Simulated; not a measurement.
# Optical absorption of CaS by r²SCAN, LDA and PBEsol

Oldhamite (CaS) in the cubic space group Fm3̄m, a = 5.686 Å. The same cell was run with r²SCAN, LDA and PBEsol on 10 × 10 × 10 k-points with the bands interpolated in between, for independent particles. The plot shows ε₂.

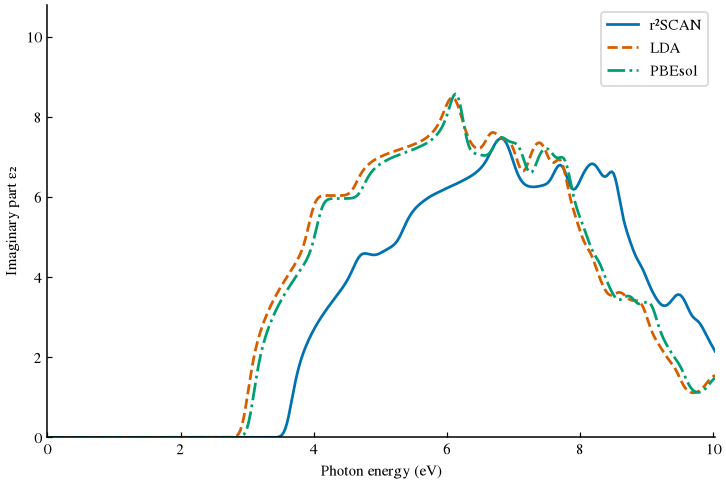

| functional | smallest vertical gap (eV) | ε∞ |
| --- | --- | --- |
| r²SCAN | 3.62 | 4.86 |
| LDA | 2.96 | 5.78 |
| PBEsol | 3.05 | 5.64 |

r²SCAN opens the widest vertical gap, 3.62 eV, 0.66 eV more than LDA, and has the lowest ε∞. Excitons are missing, so measured absorption is stronger near its onset. Local fields are left out. With r²SCAN the smallest gap of all, 2.79 eV, is indirect; the weak absorption that sets in there needs phonons and is missing here. All of these functionals as a rule give too small a gap.

Unless a measurement is named, the values are calculated.

Wall times of the underlying runs (SCF, optical response and bands, CaS, 2 atoms, k-mesh 7×7×7, dense mesh 10×10×10), all on 4 threads of Arm Neoverse V2, shared host:

| level | cutoff | wall time |
| --- | --- | --- |
| PBEsol | 420 eV | 5 s |
| LDA | 420 eV | 4.5 s |
| r2SCAN | 500 eV | 7.8 s |
